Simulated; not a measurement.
# As2H2 (singlet): the correlation ladder, cc-pVDZ

Aim: climb from Hartree-Fock through coupled cluster and multireference methods for As2H2 (singlet) at one geometry and basis, and see what each rung misses.

Computed with an electronic-structure code, Gaussian basis. Level: cc-pVDZ, core rule «outside noble gas», up to 28 orbitals frozen.

To be run: UHF; CCSD(T) on RHF; CCSD(T) on UHF; BCCD(T) on RHF; CISD; CCSDT(Q) on RHF; CCSDT(Q) on UHF; CASSCF and MRCISD+Q, 12 electrons in 10 orbitals; CASSCF and NEVPT4(SD), 12 electrons in 10 orbitals; CASSCF and NEVPT2, 12 electrons in 10 orbitals.

20 further runs of the same task are left out: 6 that didn't finish, 14 set aside as unsound or not needed. Runs told in other sessions of the task aren't counted.

## 1. The system

The geometry is a PBE0/def2-TZVP stationary point (not a proven minimum) of the parent state, kept for this charge and spin. No spin-orbit coupling is included. The filled d shell of As may be among the frozen orbitals whatever the setting's name suggests.

4 atoms, charge 0, spin multiplicity 1.

Atoms are counted from 1 here; the program's logs count them from 0.

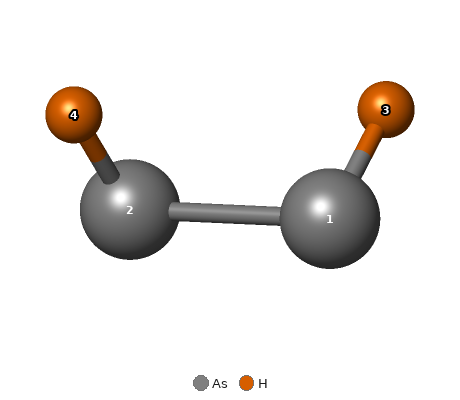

The geometry (arsenic grey, hydrogen orange); atoms are numbered from 1 in the order of the file.

Coordinates:

```xyz
4
As2H2
As    0.0143   -0.0345    1.2049
As    0.0143    0.0345   -1.2049
H    -1.0614    1.0494    1.3056
H    -1.0614   -1.0494   -1.3056
```

In the tables R marks a restricted determinant and U an unrestricted one; 'valence' is the active space of 12 electrons in 10 orbitals; energies count from the table's Hartree-Fock row.

## 2. UHF

The input, in.yaml:

```yaml
crystal:
  periodic: [false, false, false]
  atoms:
    - {symbol: As, position_ang: [0.014278, -0.034459, 1.204926]}
    - {symbol: As, position_ang: [0.014281, 0.034458, -1.204926]}
    - {symbol: H, position_ang: [-1.061382, 1.049446, 1.305639]}
    - {symbol: H, position_ang: [-1.061448, -1.049378, -1.305639]}
basis:
  gaussian: {orbitals: cc-pVDZ}
magnetization: {spin_polarized: true, initial_magnetization: 0}
hamiltonian: {xc: hf}
output: {orbitals: {seedname: orbitals}}
```

Command:

```bash
$ dft run in.yaml --threads 1 --pin off --events-out ev --progress --plain --max-ram 2393MiB
```

Standard output:

```text
Functional definition: HF
  name "HF"
  cite "Fock, Z. Phys. 61, 126 (1930) doi:10.1007/BF01340294"
  parent pbe
  exchange = exact_x
  correlation = 0
746 factors; integrals over basis functions are off by at most 1.1e-3 eV
mean field evaluation 1: about -121618.0426 eV, gradient 6.2e0 eV
mean field evaluation 2: about -121618.0441 eV, gradient 6.2e0 eV
mean field evaluation 4: about -121618.4927 eV, gradient 7.3e-1 eV
mean field evaluation 8: about -121618.5008 eV, gradient 5.7e-3 eV
mean field evaluation 16: about -121618.5008 eV, gradient 6.1e-4 eV
mean field evaluation 32: about -121620.9798 eV, gradient 4.7e-5 eV
mean field -121620.97976540 eV, -4469.4885687177 hartree, gradient 4.7e-5 eV, S^2 1.037678; 4 other end points of the search recorded, 0 dependent functions left out
reference -121620.97976540 eV, -4469.4885687177 hartree; 34, 34 occupied and 30, 30 virtual orbitals, 746 factors
Total energy: -121620.97976540 eV, -4469.4885687177 hartree
```

Run time: 4 s. Hardware: 1 thread of Intel Xeon Platinum 8488C, shared host.

From the report: ⟨S²⟩ of the determinant 1.038 (pure singlet: 0.00). The determinant of HF (⟨S²⟩ 1.04) is far from a pure spin state, so its energy mixes those of several spin states; that is harmless only where they are near-degenerate.

The unrestricted solution breaks the spin symmetry, so the restricted determinant is unstable here.

## 3. CCSD(T) on RHF

Edit in.yaml of step 2 so:

```diff
@@ -9,4 +9,3 @@
   gaussian: {orbitals: cc-pVDZ}
-magnetization: {spin_polarized: true, initial_magnetization: 0}
-hamiltonian: {xc: hf}
-output: {orbitals: {seedname: orbitals}}
+magnetization: {spin_polarized: false}
+correlation: {method: ccsd_t, electrons: outside_noble_gas}
```

The command is unchanged.

Standard output (excerpt; [...] marks lines left out):

```text
Functional definition: HF
  name "HF"
  cite "Fock, Z. Phys. 61, 126 (1930) doi:10.1007/BF01340294"
  parent pbe
[...]
746 factors; integrals over basis functions are off by at most 1.1e-3 eV
[...]
mean field -121618.53303923 eV, -4469.3986531893 hartree, gradient 2.6e-6 eV, S^2 0.000000; 5 other end points of the search recorded, 0 dependent functions left out; unrestricted orbitals would lower it
[...]
determinant -121618.53303923 eV, -4469.3986531893 hartree, with singles and doubles -121626.09950698 eV, -4469.6767157503 hartree
determinant -121618.50076170 eV, -4469.3974670118 hartree, with singles and doubles -121626.11283139 eV, -4469.6772054134 hartree
determinant -121618.53303923 eV, -4469.3986531893 hartree, with singles and doubles -121626.10661599 eV, -4469.6769770016 hartree
determinant -121618.50076170 eV, -4469.3974670118 hartree, with singles and doubles -121626.11901700 eV, -4469.6774327305 hartree
[...]
unrestricted determinant -121620.97976540 eV, -4469.4885687176 hartree, S^2 1.0377
28 core orbitals not correlated: weight in the atoms' cores, before any rotation towards them, 1.000 or more for the frozen orbitals, at most 0.000 for the correlated occupied ones
reference -121618.53303923 eV, -4469.3986531893 hartree; 6, 6 occupied and 30, 30 virtual orbitals, 746 factors
second order -6.34486591 eV of doubles, -0.00000000 eV of singles
cycle   1  -6.84619750 eV  change   -5.6e-1 eV  update   1.2e-1
[...]
cycle  14  -7.57357591 eV  change    7.0e-7 eV  update   2.4e-6
perturbative correction -0.74361178 eV, -0.0273272287 hartree
WARN: these amplitudes may be one of several solutions (largest doubles amplitude 0.55, level shift 0.17 eV)
Total energy: -121626.85022692 eV, -4469.7043041993 hartree
```

Run time: 10 s. Hardware: 1 thread of Intel Xeon Platinum 8488C, shared host.

From the report: correlation -8.3172 eV; T1 0.042; largest double amplitude 0.55. The report flags that the cluster equations may have other roots.

## 4. CCSD(T) on UHF

Edit in.yaml of step 3 so:

```diff
@@ -9,3 +9,3 @@
   gaussian: {orbitals: cc-pVDZ}
-magnetization: {spin_polarized: false}
+magnetization: {spin_polarized: true, initial_magnetization: 0}
 correlation: {method: ccsd_t, electrons: outside_noble_gas}
```

Same command.

Standard output (excerpt; [...] marks lines left out):

```text
Functional definition: HF
  name "HF"
  cite "Fock, Z. Phys. 61, 126 (1930) doi:10.1007/BF01340294"
  parent pbe
[...]
746 factors; integrals over basis functions are off by at most 1.1e-3 eV
[...]
mean field -121620.97976540 eV, -4469.4885687177 hartree, gradient 2.3e-6 eV, S^2 1.037678; 19 other end points of the search recorded, 0 dependent functions left out
determinant -121620.97976540 eV, -4469.4885687177 hartree, with singles and doubles -121626.81727129 eV, -4469.7030931022 hartree
determinant -121618.96003506 eV, -4469.4143449965 hartree, with singles and doubles -121626.06673056 eV, -4469.6755112390 hartree
determinant -121618.71275773 eV, -4469.4052577222 hartree, with singles and doubles -121625.96662827 eV, -4469.6718325477 hartree
determinant -121618.57791332 eV, -4469.4003022815 hartree, with singles and doubles -121624.61049623 eV, -4469.6219956146 hartree
[...]
determinant -121617.62361081 eV, -4469.3652323112 hartree, with singles and doubles -121623.97623238 eV, -4469.5986868478 hartree
determinant -121618.53303923 eV, -4469.3986531893 hartree, with singles and doubles -121626.09766097 eV, -4469.6766479106 hartree
determinant -121618.50076170 eV, -4469.3974670118 hartree, with singles and doubles -121626.11186957 eV, -4469.6771700670 hartree
28 core orbitals not correlated: weight in the atoms' cores, before any rotation towards them, 1.000 or more for the frozen orbitals, at most 0.000 for the correlated occupied ones
reference -121620.97976540 eV, -4469.4885687177 hartree; 6, 6 occupied and 30, 30 virtual orbitals, 746 factors
second order -4.82732124 eV of doubles, -0.00000000 eV of singles
cycle   1  -5.83745027 eV  change    5.6e-5 eV  update   8.8e-4
[...]
cycle   8  -5.83759160 eV  change    8.6e-6 eV  update   1.0e-5
perturbative correction -0.16950620 eV, -0.0062292380 hartree
Total energy: -121626.98686321 eV, -4469.7093254901 hartree
```

Run time: 42 s. Hardware: 1 thread of Intel Xeon Platinum 8488C, shared host.

From the report: ⟨S²⟩ of the determinant 1.038 (pure singlet: 0.00); correlation -6.0071 eV; T1 0.017; largest double amplitude 0.05. The determinant of CCSD(T) (⟨S²⟩ 1.04) is far from a pure spin state, so its energy mixes those of several spin states; high orders of coupled cluster remove much of that, low ones don't.

## 5. BCCD(T) on RHF

Edit in.yaml of step 4 so:

```diff
@@ -9,3 +9,3 @@
   gaussian: {orbitals: cc-pVDZ}
-magnetization: {spin_polarized: true, initial_magnetization: 0}
-correlation: {method: ccsd_t, electrons: outside_noble_gas}
+magnetization: {spin_polarized: false}
+correlation: {method: bccd_t, electrons: outside_noble_gas}
```

Launched as before.

Standard output (excerpt; [...] marks lines left out):

```text
Functional definition: HF
  name "HF"
  cite "Fock, Z. Phys. 61, 126 (1930) doi:10.1007/BF01340294"
  parent pbe
[...]
746 factors; integrals over basis functions are off by at most 1.1e-3 eV
[...]
mean field -121618.53303923 eV, -4469.3986531893 hartree, gradient 2.6e-6 eV, S^2 0.000000; 5 other end points of the search recorded, 0 dependent functions left out; unrestricted orbitals would lower it
[...]
determinant -121618.53303923 eV, -4469.3986531893 hartree, with singles and doubles -121626.09950698 eV, -4469.6767157503 hartree
determinant -121618.50076170 eV, -4469.3974670118 hartree, with singles and doubles -121626.11283139 eV, -4469.6772054134 hartree
determinant -121618.53303923 eV, -4469.3986531893 hartree, with singles and doubles -121626.10661599 eV, -4469.6769770016 hartree
determinant -121618.50076170 eV, -4469.3974670118 hartree, with singles and doubles -121626.11901700 eV, -4469.6774327305 hartree
[...]
unrestricted determinant -121620.97976540 eV, -4469.4885687176 hartree, S^2 1.0377
28 core orbitals not correlated: weight in the atoms' cores, before any rotation towards them, 1.000 or more for the frozen orbitals, at most 0.000 for the correlated occupied ones
reference -121618.53303923 eV, -4469.3986531893 hartree; 6, 6 occupied and 30, 30 virtual orbitals, 746 factors
second order -6.34486591 eV of doubles, -0.00000000 eV of singles
cycle   1  -7.53706411 eV  change    3.7e-2 eV  update   2.3e-2
[...]
cycle  10  -7.56505148 eV  change   -6.0e-6 eV  update   1.2e-5
perturbative correction -0.74927386 eV, -0.0275353067 hartree
WARN: these amplitudes may be one of several solutions (largest doubles amplitude 0.55, level shift 0.17 eV)
Total energy: -121626.84736458 eV, -4469.7041990100 hartree
```

It took 9.5 s on 1 thread of Intel Xeon Platinum 8488C, shared host.

From the report: correlation -8.3143 eV; largest double amplitude 0.55. The report flags that the cluster equations may have other roots.

## 6. CISD

Edit in.yaml of step 5 so:

```diff
@@ -9,3 +9,2 @@
   gaussian: {orbitals: cc-pVDZ}
-magnetization: {spin_polarized: false}
-correlation: {method: bccd_t, electrons: outside_noble_gas}
+correlation: {active_space: {ras: {orbitals: [6, 0, 30], electrons: 12, max_holes: 2, max_particles: 2}, fixed_orbitals: true}}
```

The command is unchanged.

Standard output:

```text
Functional definition: HF
  name "HF"
  cite "Fock, Z. Phys. 61, 126 (1930) doi:10.1007/BF01340294"
  parent pbe
  exchange = exact_x
  correlation = 0
746 factors; integrals over basis functions are off by at most 1.1e-3 eV
mean field evaluation 1: about -121618.0426 eV, gradient 8.7e0 eV
mean field evaluation 2: about -121618.0441 eV, gradient 8.7e0 eV
mean field evaluation 4: about -121618.4927 eV, gradient 1.0e0 eV
mean field evaluation 8: about -121618.5009 eV, gradient 5.9e-4 eV
mean field evaluation 16: about -121618.5343 eV, gradient 8.0e-3 eV
mean field evaluation 32: about -121618.5184 eV, gradient 3.6e-1 eV
mean field -121618.53303923 eV, -4469.3986531893 hartree, gradient 2.6e-6 eV, S^2 0.000000; 5 other end points of the search recorded, 0 dependent functions left out
reference -121618.53303923 eV, -4469.3986531893 hartree; 34, 34 occupied and 30, 30 virtual orbitals, 746 factors
state -121625.00577842 eV, -4469.6365219669 hartree
Total energy: -121625.00577842 eV, -4469.6365219669 hartree
```

It took 3.2 s on 1 thread of Intel Xeon Platinum 8488C, shared host.

From the report: 22,951 determinants.

(Part 1 of 2 ends here.)
